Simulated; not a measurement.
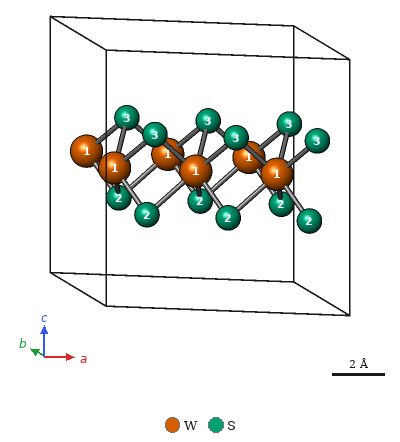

**Figure 1.** The input geometry (ball-and-stick view of the 3 × 2 repeat of the cell, with the vacuum cut short, seen slightly off an axis; atoms are numbered from 1 in the order of the input). An atom can appear more than once, as a periodic image.

# WS2: single-point calculation

The run: single-point calculation of WS2 (P1, 3 atoms in the cell). Method and program: DFT r2SCAN, scalar-relativistic, plane waves, PAW, no spin polarisation.

The structure derives from a Materials Project entry. It belongs to a series of runs on one base structure; here: mode 4 (294.6 1/cm) frozen in, largest displacement +0.188 A. Figures and captions count atoms from 1; the log counts them from 0 in places.

Input
```yaml
crystal:
  lattice:
    - [3.1835163552, 0.0, 0.0]
    - [-1.5917581776, 2.7570060369, 0.0]
    - [0.0, 0.0, 16.95057789]
  atoms:
    - { symbol: W, position: [0.3333333333, 0.6666666667, 0.0] }
    - { symbol: S, position: [0.6009754458, 0.2852440221, 0.90799949] }
    - { symbol: S, position: [0.7323578875, 0.3814226446, 0.09200051] }
basis:
  ecutwfc: 500
kpoints:
  mp_grid: { grid: [12, 12, 2] }
hamiltonian:
  xc: r2scan
scf:
  occupations: { method: gaussian, width: 0.05 }
output:
  forces: true
  stress: true
  eigenvalues: true
  write_density: true
  write_potential: true
  elf: true
  volumetric_format: npy
```

Run as:
```bash
dft run input.yaml --threads 2 --pin off --max-ram 5120MiB --backend cpu --events-out ev --progress --plain --runs-dir out
```

Log
```
Engine: dft, x86_64-unknown-linux-gnu
Pseudopotentials: kind: paw
Pseudopotential: W, paw, valence charge 14, recommended cutoff 500 eV (meta_gga), W.paw
Pseudopotential: S, paw, valence charge 6, recommended cutoff 500 eV (meta_gga), S.paw
Functional definition: r2SCAN
  parameter k0 = 0.174
  parameter k1 = 0.065
  parameter a1 = 4.9479
  exchange = r2scan_x(k0 = k0, k1 = k1, a1 = a1)
  correlation = r2scan_c
Crystal: 3 atoms, lattice volume = 148.775 Å³
Basis set: ecut = 500 eV, 3775 PW (Γ), exchange–correlation on 96×96×500 points (64 copies of the dense FFT grid, shifted against one another)
Bands: 17, of which v1, the nominal top of the filled ones, is band 13 counted from 1 (12 counted from 0)
Symmetry: 1 space group operations
Space group: P1 (ITA 1), of the structure as read, at distance tolerance 5.3e-5 Å
k-points: 148 of 288 (time reversal used)
Non-local potential: W, projectors of the file, l = 0: 3, l = 1: 2, l = 2: 2, l = 3: 1
Non-local potential: S, projectors of the file, l = 0: 2, l = 1: 2, l = 2: 2
PAW form: soft (Blöchl's): semilocal exchange-correlation on the pseudo side does not see the compensation charge
PAW frozen core: W, regenerated for the run's functional (the file was generated under x = pbe(κ = 0.804, μ = 0.2195149727645171), c = pbe(β = 0.06672455060314922))
PAW frozen core: S, regenerated for the run's functional (the file was generated under x = pbe(κ = 0.804, μ = 0.2195149727645171), c = pbe(β = 0.06672455060314922))
PAW one-centre angular grid: W, 590 points (default); XC on 160 Gauss nodes
PAW one-centre angular grid: S, 302 points (default); XC on 160 Gauss nodes
Initial density: superposition of atomic densities (neutral atoms: chi_scale 0, normalization atom), corrected by the library's trained network
Initial wavefunctions: pseudopotential atomic-orbital guess
Functional: x = r2scan, c = r2scan; τ floored in thin density (d = 2e-4 eV/Å³)
SCF iter   1: F=—  HF=-12211.182440 eV  |F-HF|=—  |Δ(HF+E_count)|=         —  Δρ=4.80e-3  dr2=3.00e-2  dr2_τ=8.86e-2  ethr=1.77e-3  ⟨swp⟩=9.6  Hψ=18800  notcnv=0
preconditioner: auto → none  [insulator: Δε(μ)=1.761 eV  Ē_g=9.133 eV  σ=0.050 eV  W_gap=1.00  n_scr=10 (ndim 8)  ℏωp=12.9 eV  f_vac=0.610  D(μ)=0.00/eV (n_scr^D=0)  ε∞_Penn≈3.0]
SCF iter   2: F=—  HF=-12211.263257 eV  |F-HF|=—  |Δ(HF+E_count)|=   8.08e-2  Δρ=4.52e-3  dr2=8.23e-2  dr2_τ=4.69e-3  ethr=1.15e-4  ⟨swp⟩=3.7  Hψ=7451  notcnv=0
SCF iter   3: F=—  HF=-12211.252081 eV  |F-HF|=—  |Δ(HF+E_count)|=   1.12e-2  Δρ=2.08e-3  dr2=3.79e-3  dr2_τ=3.67e-4  ethr=1.15e-4  ⟨swp⟩=3.0  Hψ=4435  notcnv=0
SCF iter   4: F=—  HF=-12211.255340 eV  |F-HF|=—  |Δ(HF+E_count)|=   3.26e-3  Δρ=5.11e-4  dr2=8.15e-4  dr2_τ=5.80e-5  ethr=1.46e-5  ⟨swp⟩=2.1  Hψ=4557  notcnv=0
SCF iter   5: F=—  HF=-12211.255599 eV  |F-HF|=—  |Δ(HF+E_count)|=   2.60e-4  Δρ=3.78e-4  dr2=1.97e-3  dr2_τ=2.34e-5  ethr=3.13e-6  ⟨swp⟩=3.3  Hψ=5152  notcnv=0  recentre
SCF iter   6: F=—  HF=-12211.255374 eV  |F-HF|=—  |Δ(HF+E_count)|=   2.25e-4  Δρ=1.82e-4  dr2=1.09e-4  dr2_τ=1.54e-6  ethr=3.13e-6  ⟨swp⟩=2.2  Hψ=3311  notcnv=0
SCF iter   7: F=—  HF=-12211.255358 eV  |F-HF|=—  |Δ(HF+E_count)|=   1.61e-5  Δρ=4.27e-5  dr2=3.70e-6  dr2_τ=8.31e-8  ethr=4.20e-7  ⟨swp⟩=2.2  Hψ=3463  notcnv=0
SCF iter   8: F=—  HF=-12211.255355 eV  |F-HF|=—  |Δ(HF+E_count)|=   2.81e-6  Δρ=1.15e-5  dr2=1.51e-7  dr2_τ=2.83e-8  ethr=1.42e-8  ⟨swp⟩=2.9  Hψ=5576  notcnv=0
SCF iter   9: F=-12211.255355 eV  HF=-12211.255355 eV  |F-HF|=3.30e-8  |Δ(HF+E_count)|=   1.37e-7  Δρ=4.01e-6  dr2=1.33e-8  dr2_τ=1.03e-9  ethr=3.85e-10  ⟨swp⟩=14.0  Hψ=23861  notcnv=0
SCF 1 converged in 9 iterations: F = -12211.255355 eV  dr2 = 1.33e-8
  greatest PAW one-centre occupation: 0.999 electrons in one spin orbital (limit 2), on the W atom at site 0 (counted from 0), in its partial waves of l = 0
```

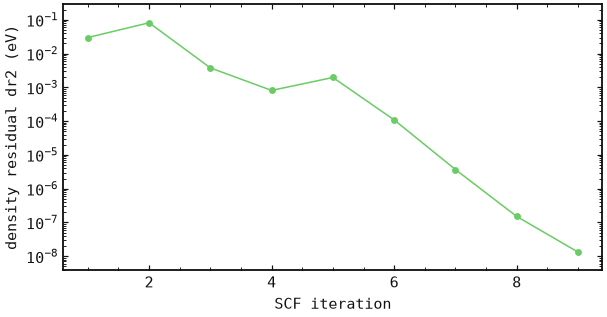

**Figure 2.** Convergence of the self-consistent field: density residual dr2 against the SCF iteration. The residual falls unevenly and jumps up by a factor of two or more 2 times on the way down.

```
WARN: The output density's exchange-correlation potential varies sharply where the density is thin. Do not read a vacuum level from v_tot or v_xc, or from such a field of the output density. On a cell that repeats whose density bears no net charge and no dipole along the vacuum's axis use v_es (v_loc + v_h of the components); under efield.dipole_correction with no amplitude use v_es + v_field, which holds any external_charges[].barrier, or the levels of the report's work_function block, which leave it out; under a non-zero efield.amplitude the vacuum is tilted and has no level; on a cell that repeats and bears such a dipole with no correction it is tilted too, and efield.dipole_correction with no amplitude gives each side of its ramp a level where efield: is served; in a cell that repeats whose density bears a net charge (total_charge, or a fill off its count) it is curved and has none; of a slab under crystal.periodic whose density bears no net charge use v_es, which has a level on each side, short of where the two are joined; of another it falls or rises all the way out and has none; of a slab beside external_charges read slab_vacuum_level instead, which it has where they leave it neutral. The grid or the basis barely resolves most such structure, and the values can differ between equally converged runs; as a rule a tighter scf.convergence.dr2_threshold does not remove it. Where the density itself ripples (under the LDA too) a higher basis.ecutwfc lessens it. The files hold the spikes' plane waves up to the density's cutoff. Files: v_tot_of_output_density and the like, and their columns of v_z.tsv (output.write_potential); v_xc_of_output_density and the like, and their columns of v_comp_z.tsv (output.write_potential_components). Measured: with its Gaussian average of σ = 0.25 Å subtracted twice, the exchange-correlation potential is over 0.1 eV at 945 of the grid points where the equally averaged density (valence and model cores) is under 1e-3 e/Å³, and 0.449 eV at the most among them, at an averaged density of 8.5e-9 e/Å³. The input density's (outcome.potential() and, of a run that writes arrays, v_tot and v_xc) is over 0.1 eV, so measured, at 657 points of its own thin density, 0.355 eV at the most. See output.write_potential in the manual, Limitations
SCF converged after 9 iterations
Free energy (F): -12211.255355 eV
Harris-Foulkes:  -12211.255355 eV  (|F-HF|=3.30e-8)
Internal energy: -12211.255355 eV  (E = F + TS)
E sigma→0 (E₀):  -12211.255355 eV
Fermi energy:    1.102985 eV
--- Per-component energies (eV) ---
  E_band       = -487.831612
  E_kinetic    = 667.066924
  E_local      = -12408.585278  (includes V_loc(G=0)·N_el)
  E_nonlocal   = 57.921938
  E_hartree    = 5883.494317
  E_xc         = -433.197439
  E_vxc        = -450.075171  (∫ρ·V_xc dr)
  E_paw        = -9812.291487  (= ΣΔE_a)
  E_vpaw       = -143.684567  (= ΣTr[D̂ρ^β])
  E_aug_tail   = -0.000045  (compensation charges beyond the density's cutoff)
  E_vtau       = 22.530999  (kinetic-family band-sum trace: ∫τ·v_τ [+ j·A + Jᵃ·Aᵃ] dr)
  E_ewald      = 3835.143197
  E_core_change = -0.807482  (= ΣΔE_core)
  E_smearing   = -0.000000  (= −TS)
  E_closure    = 0.000000  (closes the sum)
  Σ components = -12211.255355   (vs F -12211.255355, Δ=0.00e0)
--- Forces (eV/Å), atoms counted from 1 ---
  atom   1  W      0.58337576     0.00029603    -0.09163562
  atom   2  S      1.05467474     1.34604576    -0.38305440
  atom   3  S     -1.63804390    -1.34634046     0.47470454
  max |Σ_I F_I| component: 1.45e-5 eV/Å
--- Stress (GPa, compression-positive) ---
        0.431568       0.043878      -4.522151
        0.043878       0.422343      -4.521595
       -4.522151      -4.521596       1.440451
  P = ⅓ Tr σ = 0.7648 GPa (7.648 kbar)
--- Band table (eV; the first three rows and the last of 148) ---
  k-point 0: bands = ["-75.7739", "-39.4246", "-39.2731", "-39.2624", "-15.3906", "-13.6440", "-6.5023", "-3.1889", "-3.0131", "-1.9418", "-1.7375", "-1.6407", "0.2089", "2.7251", "2.8229", "3.5825", "3.6850"]
  k-point 1: bands = ["-75.7739", "-39.4246", "-39.2731", "-39.2624", "-15.3906", "-13.6440", "-6.5023", "-3.1889", "-3.0131", "-1.9418", "-1.7375", "-1.6407", "0.2089", "2.7251", "2.8229", "3.5825", "3.6850"]
  k-point 2: bands = ["-75.7726", "-39.4201", "-39.2933", "-39.2722", "-15.2720", "-13.6023", "-6.3612", "-3.3981", "-3.0393", "-2.3443", "-1.8850", "-1.4287", "0.1372", "2.5967", "2.8776", "3.4915", "3.6732"]
  k-point 147: bands = ["-75.7551", "-39.6186", "-39.3610", "-39.3518", "-13.1930", "-12.9235", "-6.6605", "-5.2296", "-4.6237", "-3.4533", "-2.2299", "-1.2110", "-0.7509", "3.0293", "3.4646", "4.4951", "4.6910"]
```

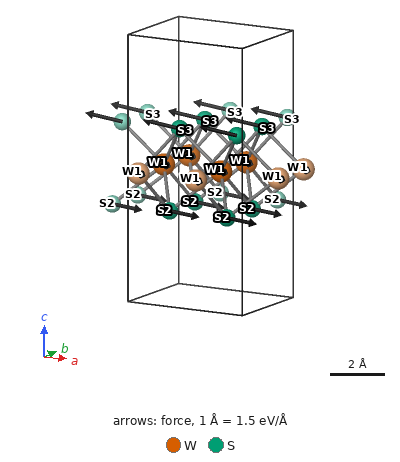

**Figure 3.** Forces on the atoms as black arrows (ball-and-stick view of the 2 × 2 repeat of the cell, with the vacuum cut short, seen slightly off an axis; neighbours outside the cell are drawn fainter; atoms are numbered from 1 in the order of the input). The largest act on S3 (2.17 eV/Å); S2 (1.75 eV/Å). The geometry is not a stationary point of this energy.

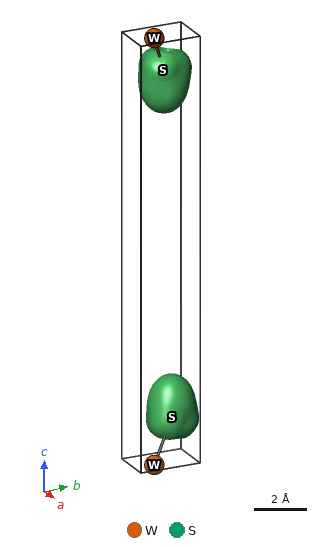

**Figure 4.** Isosurface of the ELF at 0.75 (green), seen slightly off an axis. Core shells and regions of very low density are left out. Sticks mark near contacts. The outline is the cell set on symmetry axes. Values along the shortest contacts: W–S (2.28 Å): the ELF is about 0.50 at the midpoint. W–S (2.38 Å): the ELF is about 0.50 at the midpoint. Core electrons are frozen (PAW), so the fields are smoothed inside the atomic spheres.

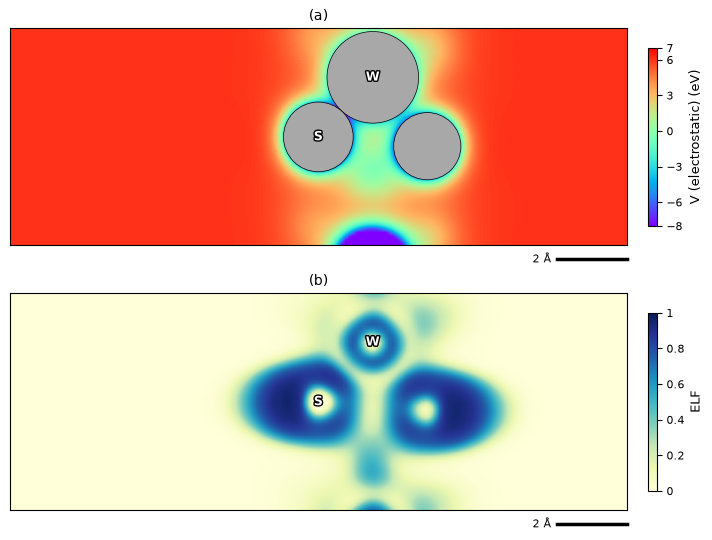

**Figure 5.** (a) electrostatic potential (local pseudopotential plus Hartree) felt by an electron; (b) electron localisation function on the (110) plane of the conventional cell. Grey discs, where drawn, cover atomic cores. Atoms in the plane: W and S. The ELF has a maximum of about 0.55 in the space between the atoms. The strong features right at W lie inside the PAW spheres (semicore, d or f shells) and say nothing about bonding. Outside the cores the potential energy rises away from the atoms and is highest about 2.7 Å from the nearest atoms; outside the discs it spans about 14 eV, and its zero is arbitrary.

Key numbers

| quantity | value |
| --- | --- |
| outcome | converged |
| space group (tolerance 0.01 Å) | P1 (1) |
| electrons treated | 26 |
| free energy | −12211.2554 eV |
| Fermi energy | 1.103 eV |
| gap on the k-point mesh | 1.79 eV |
| pressure | 0.76 GPa |
| largest force (length of the vector) | 2.173 eV/Å |
| hardware | 2 threads of Intel Xeon (Sapphire Rapids), 192 GiB of memory available, shared host |
| wall time | 43 s (CPU time 84 s) |
| peak memory | 0.91 GiB |

Remarks

Warnings of the run: the exchange-correlation potential is rough where the density is thin. Spin–orbit coupling is left out, which matters for W.
